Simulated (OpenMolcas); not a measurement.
## Multiconfigurational calculation, with input and output: Ni²⁺

Ni²⁺, among 6 point charges of −1 e at 1.73 Å, tetragonal octahedron (D4h), axial distortion 0.94, whose field is part of the energies. Computed at this level: state-averaged SS-CASPT2, IPEA shift 0.25, imaginary shift 0.1 hartree, closed shells 3s 3p correlated, active space 8 electrons in the shell 3d, basis ANO-RCC-VTZP, DKH2 scalar Hamiltonian, spin-orbit coupling by RASSI with atomic mean-field integrals (OpenMolcas).

Input:
```
&GATEWAY
Coord
1

Ni 0.0 0.0 0.0
Basis=ANO-RCC-VTZP
Group=XYZ
NoMove
AngMom=0.0 0.0 0.0
AMFI
XField
3 Angstrom 0
1.730000 0.000000 0.000000 -1.000000
0.000000 1.730000 0.000000 -1.000000
0.000000 0.000000 1.626200 -1.000000
&SEWARD
&RASSCF
FileOrb=start.orb
Symmetry=1
Spin=3
nActEl=8 0 0
Inactive=3 6
Ras2=5 0
CIRoot=10 10 1
SDav=10
CIMx=300
Iter=120 100
PrWF=0.3
OrbListing=Nothing
MaxOrb=0
>>> COPY $Project.JobIph JOB001
&RASSCF
FileOrb=start.orb
Symmetry=1
Spin=1
nActEl=8 0 0
Inactive=3 6
Ras2=5 0
CIRoot=15 15 1
SDav=15
CIMx=300
Iter=120 100
PrWF=0.3
OrbListing=Nothing
MaxOrb=0
>>> COPY $Project.JobIph JOB002
&RASSI
NrOfJobIphs=2 10 15
1 2 3 4 5 6 7 8 9 10
1 2 3 4 5 6 7 8 9 10 11 12 13 14 15
IphNames
JOB001
JOB002
EJob
SpinOrbit
DIPRint=1.0
SOCoupling=1000.0
Subsets=2
Property=9
'ANGMOM' 1 'ANGMOM' 2 'ANGMOM' 3 'MLTPL  1' 1 'MLTPL  1' 2 'MLTPL  1' 3
'AMFI' 1 'AMFI' 2 'AMFI' 3
SOProperty=3
'ANGMOM' 1 'ANGMOM' 2 'ANGMOM' 3
>>> COPY JOB001 $Project.JobIph
&CASPT2
Multistate=10 1 2 3 4 5 6 7 8 9 10
NoMult
Frozen=2 3
IPEA=0.25
Imaginary=0.1
MaxIter=60
WThr=0.0 0.3 0.05
PrWF=0.5
NoMix
>>> COPY JOB002 $Project.JobIph
&CASPT2
Multistate=15 1 2 3 4 5 6 7 8 9 10 11 12 13 14 15
NoMult
Frozen=2 3
IPEA=0.25
Imaginary=0.1
MaxIter=60
WThr=0.0 0.3 0.05
PrWF=0.5
NoMix
```

The file start.orb holds starting orbitals from an earlier step. A driver script formed the levels outside the program, from RASSI's spin-orbit matrix and the CASPT2 energies (for multi-state variants, the effective Hamiltonian), averaged over the components of each term or state. The log and the time are those of the CASPT2 step.

Hardware: 1 thread of Arm Neoverse V2, 24 GiB of memory available, shared host.

Command:
```bash
OMP_NUM_THREADS=1 MOLCAS_MEM=1689 MOLCAS_PROJECT=a pymolcas a.inp > a.log  # once for each step of the input, in one work folder
```

Log (extracts):
```
--- CASPT2 ---
Orbital specifications:
      -----------------------

      Symmetry species                           1   2
                                                ag  au
      Frozen orbitals                            2   3
      Inactive orbitals                          1   3
      Active orbitals                            5   0
      Secondary orbitals                        22  23
      Deleted orbitals                           0   0
      Number of basis functions                 30  29
Type of calculation                        SS-CASPT2
      Fock operator                              state-specific
      IPEA shift                                 0.25
      Real shift                                 0.00
      Imaginary shift                            0.10
      The input orbitals will be transformed to quasi-canonical
Reference energy:       -1521.9922364432
      E2 (Non-variational):      -0.6358342315
      Shift correction:          -0.0001295251
      E2 (Variational):          -0.6359637566
      Total energy:           -1522.6282001998
      Residual norm:              0.0000001379
      Reference weight:           0.93269
      Contributions to the CASPT2 correlation energy
      Active & Virtual Only:         -0.2737248794
      One Inactive Excited:          -0.2745396403
      Two Inactive Excited:          -0.0875697118
Reference energy:       -1521.9758410600
      E2 (Non-variational):      -0.6326872264
      Shift correction:          -0.0001270963
      E2 (Variational):          -0.6328143226
      Total energy:           -1522.6086553826
      Residual norm:              0.0000003485
      Reference weight:           0.93356
      Contributions to the CASPT2 correlation energy
      Active & Virtual Only:         -0.2715933344
      One Inactive Excited:          -0.2736261481
      Two Inactive Excited:          -0.0874677439
::    CASPT2 Root  1     Total energy:  -1522.62820020
::    CASPT2 Root  2     Total energy:  -1522.60865538
::    CASPT2 Root  3     Total energy:  -1522.60823821
::    CASPT2 Root  4     Total energy:  -1522.60823821
::    CASPT2 Root  5     Total energy:  -1522.59458703
::    CASPT2 Root  6     Total energy:  -1522.59552155
::    CASPT2 Root  7     Total energy:  -1522.59552155
::    CASPT2 Root  8     Total energy:  -1522.53658180
::    CASPT2 Root  9     Total energy:  -1522.53658181
::    CASPT2 Root 10     Total energy:  -1522.52857043
--- CASPT2 ---
Orbital specifications:
      -----------------------

      Symmetry species                           1   2
                                                ag  au
      Frozen orbitals                            2   3
      Inactive orbitals                          1   3
      Active orbitals                            5   0
      Secondary orbitals                        22  23
      Deleted orbitals                           0   0
      Number of basis functions                 30  29
Type of calculation                        SS-CASPT2
      Fock operator                              state-specific
      IPEA shift                                 0.25
      Real shift                                 0.00
      Imaginary shift                            0.10
      The input orbitals will be transformed to quasi-canonical
Reference energy:       -1521.9075373220
      E2 (Non-variational):      -0.6532355289
      Shift correction:          -0.0001371736
      E2 (Variational):          -0.6533727025
      Total energy:           -1522.5609100245
      Residual norm:              0.0000002517
      Reference weight:           0.92959
      Contributions to the CASPT2 correlation energy
      Active & Virtual Only:         -0.2832917060
      One Inactive Excited:          -0.2753613563
      Two Inactive Excited:          -0.0945824666
Reference energy:       -1521.9071040083
      E2 (Non-variational):      -0.6521587766
      Shift correction:          -0.0001354794
      E2 (Variational):          -0.6522942560
      Total energy:           -1522.5593982643
      Residual norm:              0.0000001186
      Reference weight:           0.92993
      Contributions to the CASPT2 correlation energy
      Active & Virtual Only:         -0.2827583540
      One Inactive Excited:          -0.2750869698
      Two Inactive Excited:          -0.0943134528
::    CASPT2 Root  1     Total energy:  -1522.56091002
::    CASPT2 Root  2     Total energy:  -1522.55939826
::    CASPT2 Root  3     Total energy:  -1522.54755528
::    CASPT2 Root  4     Total energy:  -1522.54496276
::    CASPT2 Root  5     Total energy:  -1522.54496276
::    CASPT2 Root  6     Total energy:  -1522.51737633
::    CASPT2 Root  7     Total energy:  -1522.51047030
::    CASPT2 Root  8     Total energy:  -1522.51047031
::    CASPT2 Root  9     Total energy:  -1522.50216506
::    CASPT2 Root 10     Total energy:  -1522.49904535
::    CASPT2 Root 11     Total energy:  -1522.50023138
::    CASPT2 Root 12     Total energy:  -1522.49346684
::    CASPT2 Root 13     Total energy:  -1522.49630147
::    CASPT2 Root 14     Total energy:  -1522.49630147
::    CASPT2 Root 15     Total energy:  -1522.36966955
```

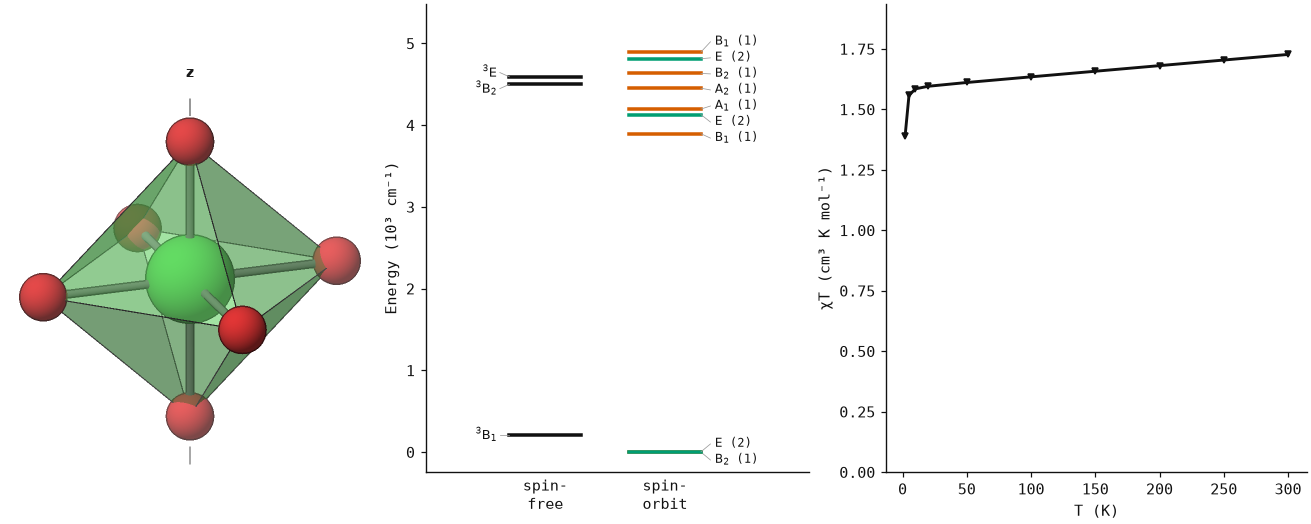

Figure 1. Ni²⁺ (3d⁸) among 6 point charges of −1 e at 1.73 Å, arranged as: tetragonal octahedron (D4h), axial distortion 0.94, with its levels and susceptibility. Labels give the representation in O, Td, D4 or D3 as the site allows (double group for half-integer spin) where it could be assigned and, in brackets, the degeneracy; spin-free states, where drawn, share the zero of the spin-orbit levels. Powder susceptibility by Van Vleck's formula. The ground level is B₂, non-degenerate, 100 % from states of spin multiplicity 3. The next level lies at 2.0 cm⁻¹ (E). The lowest spin-free state is ³B₁, from the free-ion F term; of the same spin there follow at 4,290 cm⁻¹ (³B₂) and 4,380 cm⁻¹ (³E) above it. χT is 1.39 cm³ K mol⁻¹ at 2 K and 1.73 at 300 K, an effective moment of 3.72 μB.

Results in brief:

| quantity | value |
| --- | --- |
| outcome | converged |
| energy of the lowest spin-free term | −1522.62820 hartree |
| energy of the lowest spin-orbit level | −1522.62915 hartree |
| CASPT2 correlation energy | −0.6360 hartree |
| largest spread among components of a term | 0.0 cm⁻¹ |
| lowest reference weight | 0.924 |
| wall time | 2.8 s |

Remarks:

Limits: point charges lack covalency, field too small at true ligand charges.
